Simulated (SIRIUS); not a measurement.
```
Te Cd
1.0
     6.13058    0.00000    0.00000
     0.00000    6.18922    0.00000
     0.00000    0.00000    6.09065
Te Cd
4 4
Cartesian
  0.0000 4.7418 1.5227
  3.0653 1.6472 1.5227
  0.0000 1.4474 4.5680
  3.0653 4.5420 4.5680
  0.0000 1.7146 1.5227
  3.0653 4.8092 1.5227
  0.0000 4.4746 4.5680
  3.0653 1.3800 4.5680
```

Space group Cmcm; a structure from a database of computed crystals, not necessarily the ambient phase.

These are results of Kohn-Sham DFT of a periodic cell, PBEsol, all-electron FP-LAPW in SIRIUS, not measurements.

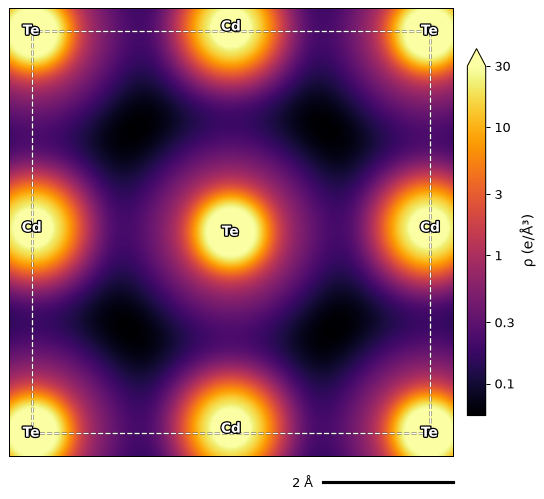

CdTe. Total electron density on the (001) plane of the conventional cell.

The calculation treats all electrons.

> Read the bonding off the picture.

- Atoms in the plane: Te and Cd.
- Cd–Te (3.03 Å): the density is about 0.24 e/Å³ at the midpoint.
- Cd–Te (3.16 Å): ρ at the midpoint is about 0.19 e/Å³.
- Between the atoms the lowest density in this plane is 0.06 e/Å³.

The PBEsol single point behind this (4 atoms in its input) took 4.5 min (wall time) on one thread of Arm Neoverse V1. The host was shared, so the time is rough.
